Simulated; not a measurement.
**SiGeN (quartet): wB97M-V, B2PLYP, PBE-QIDH, RPA-PBE over vertical spin and charge gaps and displaced geometries, cc-pVDZ**

Aim: run SiGeN (quartet) with these functionals over vertical spin and charge gaps and displaced geometries, and hold them against the top wave-function level at the same points.

Computed with an electronic-structure code, Gaussian basis. Level: cc-pVDZ, all electrons in the functionals, frozen cores in the correlation of double hybrids and RPA.

Plan: wB97M-V, B2PLYP, PBE-QIDH, RPA-PBE, at charge 0, quartet; charge 0, doublet; charge 0, sextet; charge 1, triplet; charge 1, quintet; displaced geometry v1; displaced geometry v2 (not every functional at every point).

41 further runs of the same task are left out: 10 for a known fault of the program, 16 that didn't finish, 15 set aside as unsound or not needed. Runs told in other sessions of the task aren't counted.

## 1. The geometry

The geometry is a PBE0/def2-TZVP stationary point (not a proven minimum). No spin-orbit coupling is included. The filled d shell of Ge may be among the frozen orbitals whatever the setting's name suggests.

3 atoms, charge 0, spin multiplicity 4.

Atoms are counted from 1 here; the program's logs count them from 0.

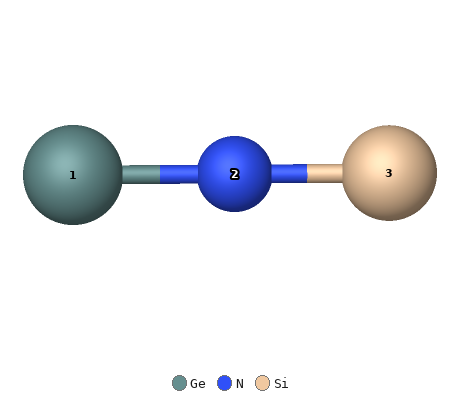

The structure; germanium teal, nitrogen blue, silicon light orange; atoms are numbered from 1 in the order of the file.

No dispersion term is added; wB97M-V holds VV10 nonlocal correlation.

The geometry shown and the zero of energy belong to the point charge 0, quartet. The yardstick, UCCSD(T), and other wave-function levels (R restricted, U unrestricted, valence and pair active spaces) come from earlier runs.

## 2. wB97M-V, charge 0, quartet

The input, in.yaml:

```yaml
crystal:
  periodic: [false, false, false]
  atoms:
    - {symbol: Ge, position_ang: [0.000000, 0.000000, 1.693800]}
    - {symbol: N, position_ang: [0.000000, 0.000000, -0.024900]}
    - {symbol: Si, position_ang: [0.000000, 0.000000, -1.668900]}
basis:
  gaussian: {orbitals: cc-pVDZ}
magnetization: {spin_polarized: true, initial_magnetization: 3}
hamiltonian: {xc: {name: wB97M-V}}
output: {orbitals: {seedname: orbitals}}
```

Run with:

```console
> dft run in.yaml --threads 1 --pin off --events-out ev --progress --plain --max-ram 2393MiB
```

Output, shortened:

```text
Functional definition: wB97M-V
  name "wB97M-V"
  cite "Mardirossian & Head-Gordon, J. Chem. Phys. 144, 214110 (2016) doi:10.1063/1.4952647"
  cite "Becke, J. Chem. Phys. 107, 8554 (1997) doi:10.1063/1.475007"
  cite "Vydrov & Van Voorhis, J. Chem. Phys. 133, 244103 (2010) doi:10.1063/1.3521275"
  # Of w^i u^j: cxij and so on, Table III.
[...]
  gx(w, u) = 1 - cx + cx01*u + cx10*w
  gss(w, u) = css00 + css04*u^4 + css10*w + css20*w^2 + css43*w^4*u^3
  gos(w, u) = cos00 + cos10*w + (cos20 + cos21*u)*w^2 + (cos60 + cos61*u)*w^6
[...]
      + integral(e_c_pw_mod_opposite_spin*gos(b97_w_opposite, b97_u_opposite)) + vv10(b, c)
650 factors; integrals over basis functions are off by at most 6.5e-4 eV
172 factors; integrals over basis functions are off by at most 9.8e-6 eV
[...]
mean field -65876.34231705 eV, -2420.9109275632 hartree, gradient 2.6e-5 eV, S^2 3.781193; 3 other end points of the search recorded, 0 dependent functions left out
reference -65876.34234761 eV, -2420.9109286862 hartree; 28, 25 occupied and 31, 34 virtual orbitals, 650 factors
Total energy: -65876.34234761 eV, -2420.9109286862 hartree
```

Run time: 19 s. Hardware: 1 thread of Arm Neoverse V1, shared host; peak memory 0.26 GiB.

From the report: ⟨S²⟩ of the determinant 3.781 (pure quartet: 3.75).

## 3. wB97M-V, charge 0, doublet

in.yaml: that of step 2 with these lines changed.

```diff
@@ -8,3 +8,3 @@
   gaussian: {orbitals: cc-pVDZ}
-magnetization: {spin_polarized: true, initial_magnetization: 3}
+magnetization: {spin_polarized: true, initial_magnetization: 1}
 hamiltonian: {xc: {name: wB97M-V}}
```

Same command.

Output, shortened:

```text
Functional definition: wB97M-V
  name "wB97M-V"
  cite "Mardirossian & Head-Gordon, J. Chem. Phys. 144, 214110 (2016) doi:10.1063/1.4952647"
  cite "Becke, J. Chem. Phys. 107, 8554 (1997) doi:10.1063/1.475007"
  cite "Vydrov & Van Voorhis, J. Chem. Phys. 133, 244103 (2010) doi:10.1063/1.3521275"
  # Of w^i u^j: cxij and so on, Table III.
[...]
  gx(w, u) = 1 - cx + cx01*u + cx10*w
  gss(w, u) = css00 + css04*u^4 + css10*w + css20*w^2 + css43*w^4*u^3
  gos(w, u) = cos00 + cos10*w + (cos20 + cos21*u)*w^2 + (cos60 + cos61*u)*w^6
[...]
      + integral(e_c_pw_mod_opposite_spin*gos(b97_w_opposite, b97_u_opposite)) + vv10(b, c)
650 factors; integrals over basis functions are off by at most 6.5e-4 eV
172 factors; integrals over basis functions are off by at most 9.8e-6 eV
[...]
mean field -65879.87983784 eV, -2421.0409290540 hartree, gradient 6.0e-5 eV, S^2 0.774824; 0 other end points of the search recorded, 0 dependent functions left out
reference -65879.87986961 eV, -2421.0409302217 hartree; 27, 26 occupied and 32, 33 virtual orbitals, 650 factors
Total energy: -65879.87986961 eV, -2421.0409302217 hartree
```

It took 18 s on 1 thread of Arm Neoverse V1, shared host; peak memory 0.26 GiB.

From the report: ⟨S²⟩ of the determinant 0.775 (pure doublet: 0.75).

From charge 0, quartet: -81.6 kcal/mol.

## 4. wB97M-V, charge 0, sextet

in.yaml: that of step 3 with these lines changed.

```diff
@@ -8,4 +8,4 @@
   gaussian: {orbitals: cc-pVDZ}
-magnetization: {spin_polarized: true, initial_magnetization: 1}
+magnetization: {spin_polarized: true, initial_magnetization: 5}
 hamiltonian: {xc: {name: wB97M-V}}
-output: {orbitals: {seedname: orbitals}}
+output: {forces: true, orbitals: {seedname: orbitals}}
```

The command is unchanged.

Output, shortened:

```text
Functional definition: wB97M-V
  name "wB97M-V"
  cite "Mardirossian & Head-Gordon, J. Chem. Phys. 144, 214110 (2016) doi:10.1063/1.4952647"
  cite "Becke, J. Chem. Phys. 107, 8554 (1997) doi:10.1063/1.475007"
  cite "Vydrov & Van Voorhis, J. Chem. Phys. 133, 244103 (2010) doi:10.1063/1.3521275"
  # Of w^i u^j: cxij and so on, Table III.
[...]
  gx(w, u) = 1 - cx + cx01*u + cx10*w
  gss(w, u) = css00 + css04*u^4 + css10*w + css20*w^2 + css43*w^4*u^3
  gos(w, u) = cos00 + cos10*w + (cos20 + cos21*u)*w^2 + (cos60 + cos61*u)*w^6
[...]
      + integral(e_c_pw_mod_opposite_spin*gos(b97_w_opposite, b97_u_opposite)) + vv10(b, c)
650 factors; integrals over basis functions are off by at most 6.5e-4 eV
172 factors; integrals over basis functions are off by at most 9.8e-6 eV
[...]
mean field -65871.87980446 eV, -2420.7469332502 hartree, gradient 7.8e-6 eV, S^2 8.754749; 8 other end points of the search recorded, 0 dependent functions left out
[...]
reference -65871.87983351 eV, -2420.7469343176 hartree; 29, 24 occupied and 30, 35 virtual orbitals, 650 factors
Total energy: -65871.87983351 eV, -2420.7469343176 hartree
Atom 0 at     0.000000     0.000000     1.693800 Å, force    -0.000000    -0.000000     5.071138 eV/Å
Atom 1 at     0.000000     0.000000    -0.024900 Å, force    -0.000000     0.000000     0.126176 eV/Å
Atom 2 at     0.000000     0.000000    -1.668900 Å, force     0.000000    -0.000000    -5.197314 eV/Å
Dipole moment:    -0.000000     0.000000    -0.155535 e Å
```

It took 70 s on 1 thread of Arm Neoverse V1, shared host; peak memory 0.28 GiB.

From the report: ⟨S²⟩ of the determinant 8.755 (pure sextet: 8.75).

From charge 0, quartet: +102.9 kcal/mol.

## 5. wB97M-V, charge 1, triplet

in.yaml: that of step 4 with these lines changed.

```diff
@@ -8,3 +8,4 @@
   gaussian: {orbitals: cc-pVDZ}
-magnetization: {spin_polarized: true, initial_magnetization: 5}
+total_charge: 1
+magnetization: {spin_polarized: true, initial_magnetization: 2}
 hamiltonian: {xc: {name: wB97M-V}}
```

The command is unchanged.

Output, shortened:

```text
Functional definition: wB97M-V
  name "wB97M-V"
  cite "Mardirossian & Head-Gordon, J. Chem. Phys. 144, 214110 (2016) doi:10.1063/1.4952647"
  cite "Becke, J. Chem. Phys. 107, 8554 (1997) doi:10.1063/1.475007"
  cite "Vydrov & Van Voorhis, J. Chem. Phys. 133, 244103 (2010) doi:10.1063/1.3521275"
  # Of w^i u^j: cxij and so on, Table III.
[...]
  gx(w, u) = 1 - cx + cx01*u + cx10*w
  gss(w, u) = css00 + css04*u^4 + css10*w + css20*w^2 + css43*w^4*u^3
  gos(w, u) = cos00 + cos10*w + (cos20 + cos21*u)*w^2 + (cos60 + cos61*u)*w^6
[...]
      + integral(e_c_pw_mod_opposite_spin*gos(b97_w_opposite, b97_u_opposite)) + vv10(b, c)
650 factors; integrals over basis functions are off by at most 6.5e-4 eV
172 factors; integrals over basis functions are off by at most 9.8e-6 eV
[...]
mean field -65869.89876673 eV, -2420.6741314562 hartree, gradient 8.9e-6 eV, S^2 2.014471; 7 other end points of the search recorded, 0 dependent functions left out
[...]
reference -65869.89880067 eV, -2420.6741327035 hartree; 27, 25 occupied and 32, 34 virtual orbitals, 650 factors
Total energy: -65869.89880067 eV, -2420.6741327035 hartree
Atom 0 at     0.000000     0.000000     1.693800 Å, force    -0.000000     0.000000     1.483567 eV/Å
Atom 1 at     0.000000     0.000000    -0.024900 Å, force    -0.000000     0.000000    -2.097988 eV/Å
Atom 2 at     0.000000     0.000000    -1.668900 Å, force     0.000000    -0.000000     0.614421 eV/Å
Dipole moment:    -0.000000    -0.000000    -0.523752 e Å
```

Wall time 39 s (1 thread of Arm Neoverse V1, shared host); peak memory 0.26 GiB.

From the report: ⟨S²⟩ of the determinant 2.014 (pure triplet: 2.00).

From charge 0, quartet: +148.6 kcal/mol.

## 6. wB97M-V, charge 1, quintet

in.yaml: that of step 5 with these lines changed.

```diff
@@ -9,3 +9,3 @@
 total_charge: 1
-magnetization: {spin_polarized: true, initial_magnetization: 2}
+magnetization: {spin_polarized: true, initial_magnetization: 4}
 hamiltonian: {xc: {name: wB97M-V}}
```

Launched as before.

Output, shortened:

```text
Functional definition: wB97M-V
  name "wB97M-V"
  cite "Mardirossian & Head-Gordon, J. Chem. Phys. 144, 214110 (2016) doi:10.1063/1.4952647"
  cite "Becke, J. Chem. Phys. 107, 8554 (1997) doi:10.1063/1.475007"
  cite "Vydrov & Van Voorhis, J. Chem. Phys. 133, 244103 (2010) doi:10.1063/1.3521275"
  # Of w^i u^j: cxij and so on, Table III.
[...]
  gx(w, u) = 1 - cx + cx01*u + cx10*w
  gss(w, u) = css00 + css04*u^4 + css10*w + css20*w^2 + css43*w^4*u^3
  gos(w, u) = cos00 + cos10*w + (cos20 + cos21*u)*w^2 + (cos60 + cos61*u)*w^6
[...]
      + integral(e_c_pw_mod_opposite_spin*gos(b97_w_opposite, b97_u_opposite)) + vv10(b, c)
650 factors; integrals over basis functions are off by at most 6.5e-4 eV
172 factors; integrals over basis functions are off by at most 9.8e-6 eV
[...]
mean field -65865.52413519 eV, -2420.5133667126 hartree, gradient 4.0e-6 eV, S^2 6.104023; 2 other end points of the search recorded, 0 dependent functions left out
[...]
reference -65865.52416668 eV, -2420.5133678697 hartree; 28, 24 occupied and 31, 35 virtual orbitals, 650 factors
Total energy: -65865.52416668 eV, -2420.5133678697 hartree
Atom 0 at     0.000000     0.000000     1.693800 Å, force    -0.000000     0.000000    -0.663650 eV/Å
Atom 1 at     0.000000     0.000000    -0.024900 Å, force    -0.000000     0.000000    -1.085020 eV/Å
Atom 2 at     0.000000     0.000000    -1.668900 Å, force     0.000000    -0.000000     1.748670 eV/Å
Dipole moment:    -0.000000     0.000000    -0.682782 e Å
```

Wall time 26 s (1 thread of Arm Neoverse V1, shared host); peak memory 0.26 GiB.

From the report: ⟨S²⟩ of the determinant 6.104 (pure quintet: 6.00).

From charge 0, quartet: +249.5 kcal/mol.

## 7. wB97M-V, displaced geometry v1

The input, in.yaml:

```yaml
crystal:
  periodic: [false, false, false]
  atoms:
    - {symbol: Ge, position_ang: [-0.015433, -0.009008, 1.715440]}
    - {symbol: N, position_ang: [-0.016266, -0.025151, -0.014413]}
    - {symbol: Si, position_ang: [0.031698, 0.034159, -1.701027]}
basis:
  gaussian: {orbitals: cc-pVDZ}
magnetization: {spin_polarized: true, initial_magnetization: 3}
hamiltonian: {xc: {name: wB97M-V}}
output: {orbitals: {seedname: orbitals}}
```

Same command.

Output, shortened:

```text
Functional definition: wB97M-V
  name "wB97M-V"
  cite "Mardirossian & Head-Gordon, J. Chem. Phys. 144, 214110 (2016) doi:10.1063/1.4952647"
  cite "Becke, J. Chem. Phys. 107, 8554 (1997) doi:10.1063/1.475007"
  cite "Vydrov & Van Voorhis, J. Chem. Phys. 133, 244103 (2010) doi:10.1063/1.3521275"
  # Of w^i u^j: cxij and so on, Table III.
[...]
  gx(w, u) = 1 - cx + cx01*u + cx10*w
  gss(w, u) = css00 + css04*u^4 + css10*w + css20*w^2 + css43*w^4*u^3
  gos(w, u) = cos00 + cos10*w + (cos20 + cos21*u)*w^2 + (cos60 + cos61*u)*w^6
[...]
      + integral(e_c_pw_mod_opposite_spin*gos(b97_w_opposite, b97_u_opposite)) + vv10(b, c)
650 factors; integrals over basis functions are off by at most 6.1e-4 eV
173 factors; integrals over basis functions are off by at most 9.8e-6 eV
[...]
mean field -65876.27454237 eV, -2420.9084368894 hartree, gradient 2.2e-5 eV, S^2 3.807151; 12 other end points of the search recorded, 0 dependent functions left out
reference -65876.27457262 eV, -2420.9084380011 hartree; 28, 25 occupied and 31, 34 virtual orbitals, 650 factors
Total energy: -65876.27457262 eV, -2420.9084380011 hartree
```

It took 39 s on 1 thread of Arm Neoverse V1, shared host; peak memory 0.27 GiB.

From the report: ⟨S²⟩ of the determinant 3.807 (pure quartet: 3.75).

From charge 0, quartet: +1.6 kcal/mol.

## 8. wB97M-V, displaced geometry v2

The input, in.yaml:

```yaml
crystal:
  periodic: [false, false, false]
  atoms:
    - {symbol: Ge, position_ang: [0.084376, 0.005225, 1.688798]}
    - {symbol: N, position_ang: [-0.080498, 0.013599, -0.018309]}
    - {symbol: Si, position_ang: [-0.003878, -0.018825, -1.670489]}
basis:
  gaussian: {orbitals: cc-pVDZ}
magnetization: {spin_polarized: true, initial_magnetization: 3}
hamiltonian: {xc: {name: wB97M-V}}
output: {orbitals: {seedname: orbitals}}
```

Same command.

Output, shortened:

```text
Functional definition: wB97M-V
  name "wB97M-V"
  cite "Mardirossian & Head-Gordon, J. Chem. Phys. 144, 214110 (2016) doi:10.1063/1.4952647"
  cite "Becke, J. Chem. Phys. 107, 8554 (1997) doi:10.1063/1.475007"
  cite "Vydrov & Van Voorhis, J. Chem. Phys. 133, 244103 (2010) doi:10.1063/1.3521275"
  # Of w^i u^j: cxij and so on, Table III.
[...]
  gx(w, u) = 1 - cx + cx01*u + cx10*w
  gss(w, u) = css00 + css04*u^4 + css10*w + css20*w^2 + css43*w^4*u^3
  gos(w, u) = cos00 + cos10*w + (cos20 + cos21*u)*w^2 + (cos60 + cos61*u)*w^6
[...]
      + integral(e_c_pw_mod_opposite_spin*gos(b97_w_opposite, b97_u_opposite)) + vv10(b, c)
650 factors; integrals over basis functions are off by at most 6.3e-4 eV
173 factors; integrals over basis functions are off by at most 1.3e-5 eV
[...]
mean field -65876.30841161 eV, -2420.9096815611 hartree, gradient 1.8e-5 eV, S^2 3.783386; 4 other end points of the search recorded, 0 dependent functions left out
reference -65876.30844218 eV, -2420.9096826845 hartree; 28, 25 occupied and 31, 34 virtual orbitals, 650 factors
Total energy: -65876.30844218 eV, -2420.9096826845 hartree
```

Run time: 31 s. Hardware: 1 thread of Arm Neoverse V1, shared host; peak memory 0.26 GiB.

From the report: ⟨S²⟩ of the determinant 3.783 (pure quartet: 3.75).

From charge 0, quartet: +0.8 kcal/mol.

## 9. B2PLYP, charge 0, quartet

The input, in.yaml:

```yaml
crystal:
  periodic: [false, false, false]
  atoms:
    - {symbol: Ge, position_ang: [0.000000, 0.000000, 1.693800]}
    - {symbol: N, position_ang: [0.000000, 0.000000, -0.024900]}
    - {symbol: Si, position_ang: [0.000000, 0.000000, -1.668900]}
basis:
  gaussian: {orbitals: cc-pVDZ}
magnetization: {spin_polarized: true, initial_magnetization: 3}
hamiltonian: {xc: {name: B2PLYP}}
correlation: {electrons: outside_noble_gas}
```

The command is unchanged.

Output, shortened:

```text
Functional definition: B2PLYP
  name "B2PLYP"
  cite "Grimme, J. Chem. Phys. 124, 034108 (2006) doi:10.1063/1.2148954"
  cite "Becke, Phys. Rev. A 38, 3098 (1988) doi:10.1103/PhysRevA.38.3098"
  cite "Lee, Yang & Parr, Phys. Rev. B 37, 785 (1988) doi:10.1103/PhysRevB.37.785"
[...]
650 factors; integrals over basis functions are off by at most 6.5e-4 eV
[...]
mean field -65861.68351499 eV, -2420.3722265234 hartree, gradient 2.7e-6 eV, S^2 3.844732; 7 other end points of the search recorded, 0 dependent functions left out
20 core orbitals not correlated: weight in the atoms' cores, before any rotation towards them, 0.994 or more for the frozen orbitals, at most 0.004 for the correlated occupied ones
reference -65861.68363346 eV, -2420.3722308771 hartree; 8, 5 occupied and 31, 34 virtual orbitals, 650 factors
second order -10.66181724 eV of doubles, -0.00000000 eV of singles
Total energy: -65864.56232412 eV, -2420.4780208074 hartree
```

Wall time 22 s (1 thread of Arm Neoverse V1, shared host).

From the report: ⟨S²⟩ of the determinant 3.845 (pure quartet: 3.75).

## 10. B2PLYP, charge 0, doublet

in.yaml: that of step 9 with these lines changed.

```diff
@@ -8,3 +8,3 @@
   gaussian: {orbitals: cc-pVDZ}
-magnetization: {spin_polarized: true, initial_magnetization: 3}
+magnetization: {spin_polarized: true, initial_magnetization: 1}
 hamiltonian: {xc: {name: B2PLYP}}
```

Same command.

Output, shortened:

```text
Functional definition: B2PLYP
  name "B2PLYP"
  cite "Grimme, J. Chem. Phys. 124, 034108 (2006) doi:10.1063/1.2148954"
  cite "Becke, Phys. Rev. A 38, 3098 (1988) doi:10.1103/PhysRevA.38.3098"
  cite "Lee, Yang & Parr, Phys. Rev. B 37, 785 (1988) doi:10.1103/PhysRevB.37.785"
[...]
650 factors; integrals over basis functions are off by at most 6.5e-4 eV
[...]
mean field -65864.85705789 eV, -2420.4888520737 hartree, gradient 5.4e-6 eV, S^2 0.809948; 1 other end points of the search recorded, 0 dependent functions left out
20 core orbitals not correlated: weight in the atoms' cores, before any rotation towards them, 0.996 or more for the frozen orbitals, at most 0.004 for the correlated occupied ones
reference -65864.85718250 eV, -2420.4888566533 hartree; 7, 6 occupied and 32, 33 virtual orbitals, 650 factors
second order -10.65660243 eV of doubles, -0.00000000 eV of singles
Total energy: -65867.73446516 eV, -2420.5945948406 hartree
```

It took 7.5 s on 1 thread of Arm Neoverse V1, shared host.

From the report: ⟨S²⟩ of the determinant 0.810 (pure doublet: 0.75).

From charge 0, quartet: -73.2 kcal/mol.

## 11. B2PLYP, charge 0, sextet

in.yaml: that of step 10 with these lines changed.

```diff
@@ -8,3 +8,3 @@
   gaussian: {orbitals: cc-pVDZ}
-magnetization: {spin_polarized: true, initial_magnetization: 1}
+magnetization: {spin_polarized: true, initial_magnetization: 5}
 hamiltonian: {xc: {name: B2PLYP}}
```

Same command.

Output, shortened:

```text
Functional definition: B2PLYP
  name "B2PLYP"
  cite "Grimme, J. Chem. Phys. 124, 034108 (2006) doi:10.1063/1.2148954"
  cite "Becke, Phys. Rev. A 38, 3098 (1988) doi:10.1103/PhysRevA.38.3098"
  cite "Lee, Yang & Parr, Phys. Rev. B 37, 785 (1988) doi:10.1103/PhysRevB.37.785"
[...]
650 factors; integrals over basis functions are off by at most 6.5e-4 eV
[...]
mean field -65857.94079758 eV, -2420.2346841954 hartree, gradient 8.3e-6 eV, S^2 8.760263; 5 other end points of the search recorded, 0 dependent functions left out
20 core orbitals not correlated: weight in the atoms' cores, before any rotation towards them, 0.992 or more for the frozen orbitals, at most 0.007 for the correlated occupied ones
reference -65857.94091686 eV, -2420.2346885790 hartree; 9, 4 occupied and 30, 35 virtual orbitals, 650 factors
second order -7.57795502 eV of doubles, -0.00000000 eV of singles
Total energy: -65859.98696472 eV, -2420.3098794508 hartree
```

Wall time 22 s (1 thread of Arm Neoverse V1, shared host).

From the report: ⟨S²⟩ of the determinant 8.760 (pure sextet: 8.75).

From charge 0, quartet: +105.5 kcal/mol.

## 12. B2PLYP, charge 1, triplet

in.yaml: that of step 11 with these lines changed.

```diff
@@ -8,3 +8,4 @@
   gaussian: {orbitals: cc-pVDZ}
-magnetization: {spin_polarized: true, initial_magnetization: 5}
+total_charge: 1
+magnetization: {spin_polarized: true, initial_magnetization: 2}
 hamiltonian: {xc: {name: B2PLYP}}
```

Launched as before.

Output, shortened:

```text
Functional definition: B2PLYP
  name "B2PLYP"
  cite "Grimme, J. Chem. Phys. 124, 034108 (2006) doi:10.1063/1.2148954"
  cite "Becke, Phys. Rev. A 38, 3098 (1988) doi:10.1103/PhysRevA.38.3098"
  cite "Lee, Yang & Parr, Phys. Rev. B 37, 785 (1988) doi:10.1103/PhysRevB.37.785"
[...]
650 factors; integrals over basis functions are off by at most 6.5e-4 eV
[...]
mean field -65855.31752922 eV, -2420.1382808614 hartree, gradient 5.4e-6 eV, S^2 2.027886; 5 other end points of the search recorded, 0 dependent functions left out
20 core orbitals not correlated: weight in the atoms' cores, before any rotation towards them, 0.996 or more for the frozen orbitals, at most 0.003 for the correlated occupied ones
reference -65855.31765497 eV, -2420.1382854827 hartree; 7, 5 occupied and 32, 34 virtual orbitals, 650 factors
second order -10.20044523 eV of doubles, -0.00000000 eV of singles
Total energy: -65858.07177519 eV, -2420.2394975337 hartree
```

It took 17 s on 1 thread of Arm Neoverse V1, shared host.

From the report: ⟨S²⟩ of the determinant 2.028 (pure triplet: 2.00).

From charge 0, quartet: +149.7 kcal/mol.

## 13. B2PLYP, charge 1, quintet

in.yaml: that of step 12 with these lines changed.

```diff
@@ -9,3 +9,3 @@
 total_charge: 1
-magnetization: {spin_polarized: true, initial_magnetization: 2}
+magnetization: {spin_polarized: true, initial_magnetization: 4}
 hamiltonian: {xc: {name: B2PLYP}}
```

The command is unchanged.

Output, shortened:

```text
Functional definition: B2PLYP
  name "B2PLYP"
  cite "Grimme, J. Chem. Phys. 124, 034108 (2006) doi:10.1063/1.2148954"
  cite "Becke, Phys. Rev. A 38, 3098 (1988) doi:10.1103/PhysRevA.38.3098"
  cite "Lee, Yang & Parr, Phys. Rev. B 37, 785 (1988) doi:10.1103/PhysRevB.37.785"
[...]
650 factors; integrals over basis functions are off by at most 6.5e-4 eV
[...]
mean field -65851.92667003 eV, -2420.0136690847 hartree, gradient 3.6e-6 eV, S^2 6.009857; 10 other end points of the search recorded, 0 dependent functions left out
20 core orbitals not correlated: weight in the atoms' cores, before any rotation towards them, 0.994 or more for the frozen orbitals, at most 0.006 for the correlated occupied ones
reference -65851.92679819 eV, -2420.0136737944 hartree; 8, 4 occupied and 31, 35 virtual orbitals, 650 factors
second order -7.88713808 eV of doubles, -0.00000000 eV of singles
Total energy: -65854.05632547 eV, -2420.0919324786 hartree
```

Wall time 17 s (1 thread of Arm Neoverse V1, shared host).

From the report: ⟨S²⟩ of the determinant 6.010 (pure quintet: 6.00).

From charge 0, quartet: +242.3 kcal/mol.

[end of part 1 of 2]
